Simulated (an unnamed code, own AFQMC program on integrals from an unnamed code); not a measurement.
**CH2Se (singlet): AFQMC on the coupled-cluster ladder at distance C1–Se2 = 2.095 Å, cc-pVDZ**

Aim: compute CH2Se (singlet) with auxiliary-field quantum Monte Carlo on the same integrals as coupled cluster, and set the energies side by side.

Program: unnamed code, Gaussian basis, and an in-house AFQMC program on its integrals; all values are calculated. Level of theory: cc-pVDZ, frozen cores. These are calculated values, not measurements.

To be run: PBE (unrestricted); r2SCAN (unrestricted); PBE0 (unrestricted); B3LYP (unrestricted); wB97M-V (unrestricted); B2PLYP (unrestricted); CCSD(T) on RHF; CCSDT(Q) on RHF; Free-projection AFQMC, CISD trial on RHF; Free-projection AFQMC, CID trial on RHF; UHF; CCSD(T) on UHF; CCSDT(Q) on UHF; Phaseless AFQMC, CISD trial on UHF; Phaseless AFQMC, single-determinant trial on UHF; Free-projection AFQMC, CISD trial on UHF; Free-projection AFQMC, CID trial on UHF.

3 further runs of the same task are left out: 3 that didn't finish. Runs told in other sessions of the task aren't counted.

**1. What is computed**

The geometry derives from a PBE0/def2-TZVP stationary point (not a proven minimum). One bond is set to the value named and the two fragments are kept rigid. No spin-orbit coupling is included. The filled d shell of Se may be among the frozen orbitals whatever the setting's name suggests.

4 atoms, charge 0, spin multiplicity 1.

Atoms are counted from 1 here; the program's logs count them from 0.

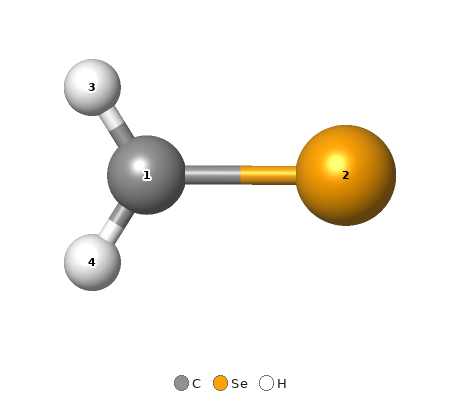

The geometry (carbon grey, selenium orange, hydrogen white); atoms are numbered from 1 in the order of the file.

**2. PBE (unrestricted)**

Input file in.yaml:

```yaml
crystal:
  periodic: [false, false, false]
  atoms:
    - {symbol: C, position_ang: [0.000000, 0.000000, 1.766564]}
    - {symbol: Se, position_ang: [0.000000, 0.000000, -0.328436]}
    - {symbol: H, position_ang: [0.000000, 0.924142, 2.339256]}
    - {symbol: H, position_ang: [0.000000, -0.924142, 2.339256]}
basis:
  gaussian: {orbitals: cc-pVDZ}
magnetization: {spin_polarized: true, initial_magnetization: 0}
hamiltonian: {xc: {name: PBE}}
output: {orbitals: {seedname: orbitals}}
```

On the command line:

```console
$ dft run in.yaml --threads 1 --pin off --events-out ev --progress --plain --max-ram 1382MiB
```

The program printed:

```text
Functional definition: PBE
  name "PBE"
  cite "Perdew, Burke & Ernzerhof, Phys. Rev. Lett. 77, 3865 (1996) doi:10.1103/PhysRevLett.77.3865"
  parent pbe
  parameter kappa = 0.804
  parameter beta = 0.06672455060314922
  exchange = pbe_x(kappa = kappa, mu = beta*pi^2/3)
  correlation = pbe_c(beta = beta)
548 factors; integrals over basis functions are off by at most 1.2e-3 eV
mean field evaluation 1: about -66393.9039 eV, gradient 4.3e1 eV
mean field evaluation 2: about -66358.1104 eV, gradient 7.1e1 eV
mean field evaluation 4: about -66404.7844 eV, gradient 4.6e0 eV
mean field evaluation 8: about -66404.9065 eV, gradient 2.4e-1 eV
mean field evaluation 16: about -66404.9069 eV, gradient 2.5e-5 eV
mean field evaluation 32: about -66404.0295 eV, gradient 2.5e-1 eV
mean field evaluation 64: about -66399.1274 eV, gradient 1.7e-1 eV
mean field -66404.90687615 eV, -2440.3353168360 hartree, gradient 2.8e-6 eV, S^2 0.000000; 8 other end points of the search recorded, 0 dependent functions left out
reference -66404.90690074 eV, -2440.3353177397 hartree; 21, 21 occupied and 30, 30 virtual orbitals, 548 factors
Total energy: -66404.90690074 eV, -2440.3353177397 hartree
```

It took 3.2 s on 1 thread of Intel Xeon Platinum 8488C (Sapphire Rapids), shared host.

From the report: ⟨S²⟩ of the determinant 0.000 (pure singlet: 0.00).

**3. r2SCAN (unrestricted)**

in.yaml: that of step 2 with these lines changed.

```diff
@@ -10,3 +10,2 @@
 magnetization: {spin_polarized: true, initial_magnetization: 0}
-hamiltonian: {xc: {name: PBE}}
-output: {orbitals: {seedname: orbitals}}
+hamiltonian: {xc: {name: r2SCAN}}
```

The command is unchanged.

The program printed (excerpt; [...] marks lines left out):

```text
Functional definition: r2SCAN
  name "r2SCAN"
  cite "Furness, Kaplan, Ning, Perdew & Sun, J. Phys. Chem. Lett. 11, 8208 (2020) doi:10.1021/acs.jpclett.0c02405"
  cite "Furness, Kaplan, Ning, Perdew & Sun, J. Phys. Chem. Lett. 11, 9248 (2020) doi:10.1021/acs.jpclett.0c03077"
  parent r2scan
[...]
548 factors; integrals over basis functions are off by at most 1.2e-3 eV
[...]
mean field -66415.08484425 eV, -2440.7093502650 hartree, gradient 1.2e-5 eV, S^2 0.408539; 6 other end points of the search recorded, 0 dependent functions left out
reference -66415.08485138 eV, -2440.7093505268 hartree; 21, 21 occupied and 30, 30 virtual orbitals, 548 factors
Total energy: -66415.08485138 eV, -2440.7093505268 hartree
```

It took 5.5 s on 1 thread of Intel Xeon Platinum 8488C (Sapphire Rapids), shared host.

From the report: ⟨S²⟩ of the determinant 0.409 (pure singlet: 0.00).

**4. PBE0 (unrestricted)**

in.yaml: that of step 3 with these lines changed.

```diff
@@ -10,2 +10,3 @@
 magnetization: {spin_polarized: true, initial_magnetization: 0}
-hamiltonian: {xc: {name: r2SCAN}}
+hamiltonian: {xc: {name: PBE0}}
+output: {orbitals: {seedname: orbitals}}
```

The command is unchanged.

The program printed (excerpt; [...] marks lines left out):

```text
Functional definition: PBE0
  name "PBE0"
  cite "Adamo & Barone, J. Chem. Phys. 110, 6158 (1999) doi:10.1063/1.478522"
  cite "Perdew, Burke & Ernzerhof, Phys. Rev. Lett. 77, 3865 (1996) doi:10.1103/PhysRevLett.77.3865"
  parent pbe
[...]
548 factors; integrals over basis functions are off by at most 1.2e-3 eV
[...]
mean field -66406.92064076 eV, -2440.4093213204 hartree, gradient 2.4e-5 eV, S^2 0.421567; 5 other end points of the search recorded, 0 dependent functions left out
reference -66406.92065922 eV, -2440.4093219989 hartree; 21, 21 occupied and 30, 30 virtual orbitals, 548 factors
Total energy: -66406.92065922 eV, -2440.4093219989 hartree
```

Run time: 3.3 s. Hardware: 1 thread of Intel Xeon Platinum 8488C (Sapphire Rapids), shared host.

From the report: ⟨S²⟩ of the determinant 0.422 (pure singlet: 0.00).

**5. B3LYP (unrestricted)**

in.yaml: that of step 4 with these lines changed.

```diff
@@ -10,3 +10,2 @@
 magnetization: {spin_polarized: true, initial_magnetization: 0}
-hamiltonian: {xc: {name: PBE0}}
-output: {orbitals: {seedname: orbitals}}
+hamiltonian: {xc: {name: B3LYP}}
```

Same command.

The program printed (excerpt; [...] marks lines left out):

```text
Functional definition: B3LYP
  name "B3LYP"
  cite "Stephens, Devlin, Chabalowski & Frisch, J. Phys. Chem. 98, 11623 (1994) doi:10.1021/j100096a001"
  cite "Becke, Phys. Rev. A 38, 3098 (1988) doi:10.1103/PhysRevA.38.3098"
  cite "Lee, Yang & Parr, Phys. Rev. B 37, 785 (1988) doi:10.1103/PhysRevB.37.785"
  cite "Vosko, Wilk & Nusair, Can. J. Phys. 58, 1200 (1980) doi:10.1139/p80-159"
[...]
548 factors; integrals over basis functions are off by at most 1.2e-3 eV
[...]
mean field -66417.14069604 eV, -2440.7849014247 hartree, gradient 2.6e-5 eV, S^2 0.261764; 4 other end points of the search recorded, 0 dependent functions left out
reference -66417.14088193 eV, -2440.7849082560 hartree; 21, 21 occupied and 30, 30 virtual orbitals, 548 factors
Total energy: -66417.14088193 eV, -2440.7849082560 hartree
```

Run time: 2.8 s. Hardware: 1 thread of Intel Xeon Platinum 8488C (Sapphire Rapids), shared host.

From the report: ⟨S²⟩ of the determinant 0.262 (pure singlet: 0.00).

**6. wB97M-V (unrestricted)**

in.yaml: that of step 5 with these lines changed.

```diff
@@ -10,2 +10,3 @@
 magnetization: {spin_polarized: true, initial_magnetization: 0}
-hamiltonian: {xc: {name: B3LYP}}
+hamiltonian: {xc: {name: wB97M-V}}
+output: {orbitals: {seedname: orbitals}}
```

Same command.

The program printed (excerpt; [...] marks lines left out):

```text
Functional definition: wB97M-V
  name "wB97M-V"
  cite "Mardirossian & Head-Gordon, J. Chem. Phys. 144, 214110 (2016) doi:10.1063/1.4952647"
  cite "Becke, J. Chem. Phys. 107, 8554 (1997) doi:10.1063/1.475007"
  cite "Vydrov & Van Voorhis, J. Chem. Phys. 133, 244103 (2010) doi:10.1063/1.3521275"
  # Of w^i u^j: cxij and so on, Table III.
[...]
  gx(w, u) = 1 - cx + cx01*u + cx10*w
  gss(w, u) = css00 + css04*u^4 + css10*w + css20*w^2 + css43*w^4*u^3
  gos(w, u) = cos00 + cos10*w + (cos20 + cos21*u)*w^2 + (cos60 + cos61*u)*w^6
[...]
      + integral(e_c_pw_mod_opposite_spin*gos(b97_w_opposite, b97_u_opposite)) + vv10(b, c)
548 factors; integrals over basis functions are off by at most 1.2e-3 eV
148 factors; integrals over basis functions are off by at most 6.7e-6 eV
[...]
mean field -66411.60269218 eV, -2440.5813835364 hartree, gradient 2.4e-5 eV, S^2 0.417280; 5 other end points of the search recorded, 0 dependent functions left out
reference -66411.60271995 eV, -2440.5813845570 hartree; 21, 21 occupied and 30, 30 virtual orbitals, 548 factors
Total energy: -66411.60271995 eV, -2440.5813845570 hartree
```

Wall time 12 s (1 thread of Intel Xeon Platinum 8488C (Sapphire Rapids), shared host).

From the report: ⟨S²⟩ of the determinant 0.417 (pure singlet: 0.00).

**7. B2PLYP (unrestricted)**

in.yaml: that of step 6 with these lines changed.

```diff
@@ -10,3 +10,3 @@
 magnetization: {spin_polarized: true, initial_magnetization: 0}
-hamiltonian: {xc: {name: wB97M-V}}
-output: {orbitals: {seedname: orbitals}}
+hamiltonian: {xc: {name: B2PLYP}}
+correlation: {electrons: outside_noble_gas}
```

Launched as before.

The program printed (excerpt; [...] marks lines left out):

```text
Functional definition: B2PLYP
  name "B2PLYP"
  cite "Grimme, J. Chem. Phys. 124, 034108 (2006) doi:10.1063/1.2148954"
  cite "Becke, Phys. Rev. A 38, 3098 (1988) doi:10.1103/PhysRevA.38.3098"
  cite "Lee, Yang & Parr, Phys. Rev. B 37, 785 (1988) doi:10.1103/PhysRevB.37.785"
[...]
548 factors; integrals over basis functions are off by at most 1.2e-3 eV
[...]
mean field -66401.06092259 eV, -2440.1939806495 hartree, gradient 1.2e-6 eV, S^2 0.650943; 5 other end points of the search recorded, 0 dependent functions left out
15 core orbitals not correlated: weight in the atoms' cores, before any rotation towards them, 1.000 or more for the frozen orbitals, at most 0.000 for the correlated occupied ones
reference -66401.06104094 eV, -2440.1939849989 hartree; 6, 6 occupied and 30, 30 virtual orbitals, 548 factors
second order -7.71557016 eV of doubles, -0.00000000 eV of singles
Total energy: -66403.14424489 eV, -2440.2705413318 hartree
```

Wall time 4 s (1 thread of Intel Xeon Platinum 8488C (Sapphire Rapids), shared host).

From the report: ⟨S²⟩ of the determinant 0.651 (pure singlet: 0.00). The determinant of B2PLYP (⟨S²⟩ 0.65) is far from a pure spin state, so its energy mixes those of several spin states; that is harmless only where they are near-degenerate.

**8. CCSD(T) on RHF**

in.yaml: that of step 7 with these lines changed.

```diff
@@ -9,4 +9,3 @@
   gaussian: {orbitals: cc-pVDZ}
-magnetization: {spin_polarized: true, initial_magnetization: 0}
-hamiltonian: {xc: {name: B2PLYP}}
-correlation: {electrons: outside_noble_gas}
+magnetization: {spin_polarized: false}
+correlation: {method: ccsd_t, electrons: outside_noble_gas, hamiltonian_folder: ham}
```

Launched as before.

The program printed (excerpt; [...] marks lines left out):

```text
Functional definition: HF
  name "HF"
  cite "Fock, Z. Phys. 61, 126 (1930) doi:10.1007/BF01340294"
  parent pbe
[...]
548 factors; integrals over basis functions are off by at most 1.2e-3 eV
[...]
mean field -66361.64283948 eV, -2438.7453928139 hartree, gradient 4.9e-6 eV, S^2 0.000000; 4 other end points of the search recorded, 0 dependent functions left out; unrestricted orbitals would lower it
[...]
determinant -66361.64283948 eV, -2438.7453928139 hartree, with singles and doubles -66369.57470862 eV, -2439.0368836283 hartree
determinant -66356.24161704 eV, -2438.5469015501 hartree, with singles and doubles -66363.53420261 eV, -2438.8148991267 hartree
[...]
unrestricted determinant -66362.64811913 eV, -2438.7823361594 hartree, S^2 0.8909
15 core orbitals not correlated: weight in the atoms' cores, before any rotation towards them, 1.000 or more for the frozen orbitals, at most 0.000 for the correlated occupied ones
reference -66361.64283948 eV, -2438.7453928139 hartree; 6, 6 occupied and 30, 30 virtual orbitals, 548 factors
second order -7.07675518 eV of doubles, -0.00000000 eV of singles
cycle   1  -7.93282139 eV  change   -9.5e-4 eV  update   1.4e-3
[...]
cycle   8  -7.93241584 eV  change   -4.5e-7 eV  update   2.2e-6
perturbative correction -0.48771047 eV, -0.0179230292 hartree
Total energy: -66370.06296579 eV, -2439.0548267484 hartree
```

Run time: 3.2 s. Hardware: 1 thread of Intel Xeon Platinum 8488C (Sapphire Rapids), shared host.

From the report: correlation -8.4201 eV; T1 0.061; largest double amplitude 0.25.

This run also writes the integrals to the folder ham.

**9. CCSDT(Q) on RHF**

in.yaml: that of step 8 with these lines changed.

```diff
@@ -10,2 +10,2 @@
 magnetization: {spin_polarized: false}
-correlation: {method: ccsd_t, electrons: outside_noble_gas, hamiltonian_folder: ham}
+correlation: {method: ccsdt_q, electrons: outside_noble_gas}
```

Same command.

The program printed (excerpt; [...] marks lines left out):

```text
Functional definition: HF
  name "HF"
  cite "Fock, Z. Phys. 61, 126 (1930) doi:10.1007/BF01340294"
  parent pbe
[...]
973 factors; integrals over basis functions are off by at most 2.2e-7 eV
[...]
mean field -66361.64288886 eV, -2438.7453946285 hartree, gradient 1.2e-6 eV, S^2 0.000000; 4 other end points of the search recorded, 0 dependent functions left out; unrestricted orbitals would lower it
determinant -66361.64288886 eV, -2438.7453946285 hartree, with singles and doubles -66369.57474013 eV, -2439.0368847861 hartree
determinant -66356.24167161 eV, -2438.5469035558 hartree, with singles and doubles -66363.53426870 eV, -2438.8149015556 hartree
[...]
unrestricted determinant -66362.64816880 eV, -2438.7823379848 hartree, S^2 0.8909
15 core orbitals not correlated: weight in the atoms' cores, before any rotation towards them, 1.000 or more for the frozen orbitals, at most 0.000 for the correlated occupied ones
reference -66361.64288886 eV, -2438.7453946285 hartree; 6, 6 occupied and 30, 30 virtual orbitals, 973 factors
second order -7.07677146 eV of doubles, -0.00000000 eV of singles
cycle   1  -7.27357523 eV  change   -2.0e-1 eV  update   1.8e-1
[...]
cycle  17  -8.41397105 eV  change    1.4e-7 eV  update   9.0e-7
perturbative correction -0.05672154 eV, -0.0020844782 hartree
Total energy: -66370.11358146 eV, -2439.0566868397 hartree
```

Wall time 8.5 s (1 thread of Intel Xeon Platinum 8488C (Sapphire Rapids), shared host).

From the report: correlation -8.4707 eV; T1 0.061; largest double amplitude 0.32.

**10. Free-projection AFQMC, CISD trial on RHF**

It reads the integrals that the CCSD(T) run on this determinant wrote.

On the command line:

```console
$ afqmc ham --method free --trial cisd --walkers 60 --time-step 0.03 --max-blocks 80 --target-error 0.00042 --factor-cut 1e-05 --seed 6933 --times 0,0.21,0.42,0.81,1.2,1.8,2.4,3 --taylor-order 8
```

The program printed:

```text
orbitals 36  electrons 6 6  factors 274 of 548
reference energy -2438.74539281 Eh
CCSD correlation -0.29151054 Eh in 11 cycles, weight of the determinant in the CISD state 0.7751
repeat  energy at the last time / Eh  error
    10  -2439.055527  0.004018
    20  -2439.052210  0.002620
    30  -2439.053086  0.002222
    40  -2439.053097  0.001797
    50  -2439.053182  0.001576
    60  -2439.054048  0.001431
    70  -2439.054908  0.001379
    80  -2439.054783  0.001252
time / (1/Eh)  energy / Eh  error  mean overlap
  0.00  -2439.037621  0.001012  1.2915
  0.21  -2439.044315  0.000851  1.2980
  0.42  -2439.047764  0.000742  1.3037
  0.81  -2439.051103  0.000783  1.3255
  1.20  -2439.052041  0.000897  1.3592
  1.80  -2439.053094  0.001076  1.3689
  2.40  -2439.056466  0.001350  1.3399
  3.00  -2439.054783  0.001252  1.3943
energy -2439.054783 +/- 0.001252 Eh
```

Energy -66370.0618 ± 0.0341 eV. Caveats: remainder of the start not in the error; error above the target.

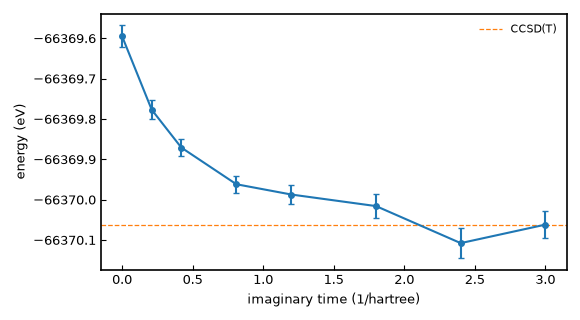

Energy against projection time, with error bars.

**11. Free-projection AFQMC, CID trial on RHF (settings varied)**

It reads the integrals that the CCSD(T) run on this determinant wrote.

On the command line:

```console
$ afqmc ham --method free --trial cid --walkers 20 --time-step 0.05 --max-blocks 30 --target-error 0.00084 --factor-cut 1e-06 --seed 1768 --times 0,2,5,8,12 --taylor-order 8
```

The program printed:

```text
orbitals 36  electrons 6 6  factors 324 of 548
reference energy -2438.74539281 Eh
CCSD correlation -0.29151079 Eh in 11 cycles, weight of the determinant in the CISD state 0.7751
repeat  energy at the last time / Eh  error
    10  -2437.964140  15.456070
    20  -2437.242928  4.492654
    30  -2439.598548  0.899266
time / (1/Eh)  energy / Eh  error  mean overlap
  0.00  -2439.037405  0.002262  1.1945
  2.00  -2439.057511  0.003282  1.3214
  5.00  -2439.045269  0.009752  1.0656
  8.00  -2439.025700  0.043796  1.0240
 12.00  -2439.598548  0.899266  0.2043
energy -2439.598548 +/- 0.899266 Eh
```

Energy -66384.8584 ± 24.4703 eV. The run doesn't count as converged. Caveats: remainder of the start not in the error; phase noise grows fast; error above the target.

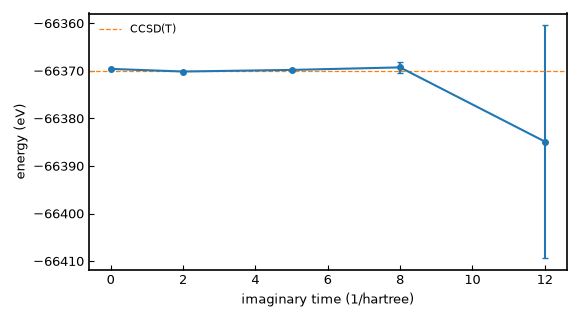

Energy against projection time, with error bars.

**12. UHF**

in.yaml: that of step 9 with these lines changed.

```diff
@@ -9,3 +9,4 @@
   gaussian: {orbitals: cc-pVDZ}
-magnetization: {spin_polarized: false}
-correlation: {method: ccsdt_q, electrons: outside_noble_gas}
+magnetization: {spin_polarized: true, initial_magnetization: 0}
+hamiltonian: {xc: hf}
+output: {orbitals: {seedname: orbitals}}
```

On the command line:

```console
$ dft run in.yaml --threads 1 --pin off --events-out ev --progress --plain --max-ram 1382MiB
```

The program printed:

```text
Functional definition: HF
  name "HF"
  cite "Fock, Z. Phys. 61, 126 (1930) doi:10.1007/BF01340294"
  parent pbe
  exchange = exact_x
  correlation = 0
548 factors; integrals over basis functions are off by at most 1.2e-3 eV
mean field evaluation 1: about -66360.6951 eV, gradient 1.1e1 eV
mean field evaluation 2: about -66360.6957 eV, gradient 1.1e1 eV
mean field evaluation 4: about -66361.5900 eV, gradient 2.0e0 eV
mean field evaluation 8: about -66361.6429 eV, gradient 4.2e-2 eV
mean field evaluation 16: about -66362.5435 eV, gradient 1.8e0 eV
mean field evaluation 32: about -66362.6480 eV, gradient 6.8e-2 eV
mean field evaluation 64: about -66362.0462 eV, gradient 1.8e0 eV
mean field evaluation 96: about -66362.3998 eV, gradient 1.4e0 eV
mean field evaluation 128: about -66361.6428 eV, gradient 1.1e-3 eV
mean field -66362.64811913 eV, -2438.7823361594 hartree, gradient 1.9e-5 eV, S^2 0.890903; 6 other end points of the search recorded, 0 dependent functions left out
reference -66362.64811913 eV, -2438.7823361594 hartree; 21, 21 occupied and 30, 30 virtual orbitals, 548 factors
Total energy: -66362.64811913 eV, -2438.7823361594 hartree
```

It took 1.9 s on 1 thread of Intel Xeon Platinum 8488C (Sapphire Rapids), shared host.

From the report: ⟨S²⟩ of the determinant 0.891 (pure singlet: 0.00). The determinant of HF (⟨S²⟩ 0.89) is far from a pure spin state, so its energy mixes those of several spin states; that is harmless only where they are near-degenerate.

**13. CCSD(T) on UHF**

in.yaml: that of step 12 with these lines changed.

```diff
@@ -10,3 +10,2 @@
 magnetization: {spin_polarized: true, initial_magnetization: 0}
-hamiltonian: {xc: hf}
-output: {orbitals: {seedname: orbitals}}
+correlation: {method: ccsd_t, electrons: outside_noble_gas, hamiltonian_folder: ham}
```

Launched as before.

The program printed (excerpt; [...] marks lines left out):

```text
Functional definition: HF
  name "HF"
  cite "Fock, Z. Phys. 61, 126 (1930) doi:10.1007/BF01340294"
  parent pbe
[...]
548 factors; integrals over basis functions are off by at most 1.2e-3 eV
[...]
mean field -66362.64811913 eV, -2438.7823361594 hartree, gradient 1.7e-6 eV, S^2 0.890903; 13 other end points of the search recorded, 0 dependent functions left out
determinant -66362.64811913 eV, -2438.7823361594 hartree, with singles and doubles -66369.51363950 eV, -2439.0346393794 hartree
determinant -66362.30768614 eV, -2438.7698254781 hartree, with singles and doubles -66368.85952342 eV, -2439.0106010569 hartree
determinant -66361.64283948 eV, -2438.7453928139 hartree, with singles and doubles -66369.57442977 eV, -2439.0368733806 hartree
15 core orbitals not correlated: weight in the atoms' cores, before any rotation towards them, 1.000 or more for the frozen orbitals, at most 0.000 for the correlated occupied ones
reference -66362.64811913 eV, -2438.7823361594 hartree; 6, 6 occupied and 30, 30 virtual orbitals, 548 factors
second order -5.76029801 eV of doubles, -0.00000000 eV of singles
cycle   1  -6.86796645 eV  change   -2.4e-3 eV  update   9.8e-3
[...]
cycle  11  -6.92907965 eV  change    4.2e-6 eV  update   7.6e-6
perturbative correction -0.30427796 eV, -0.0111820089 hartree
Total energy: -66369.88147674 eV, -2439.0481571488 hartree
```

Wall time 6.5 s (1 thread of Intel Xeon Platinum 8488C (Sapphire Rapids), shared host).

From the report: ⟨S²⟩ of the determinant 0.891 (pure singlet: 0.00); correlation -7.2334 eV; T1 0.068; largest double amplitude 0.22. The determinant of CCSD(T) (⟨S²⟩ 0.89) is far from a pure spin state, so its energy mixes those of several spin states; high orders of coupled cluster remove much of that, low ones don't.

This run also writes the integrals to the folder ham.

[end of part 1 of 2]
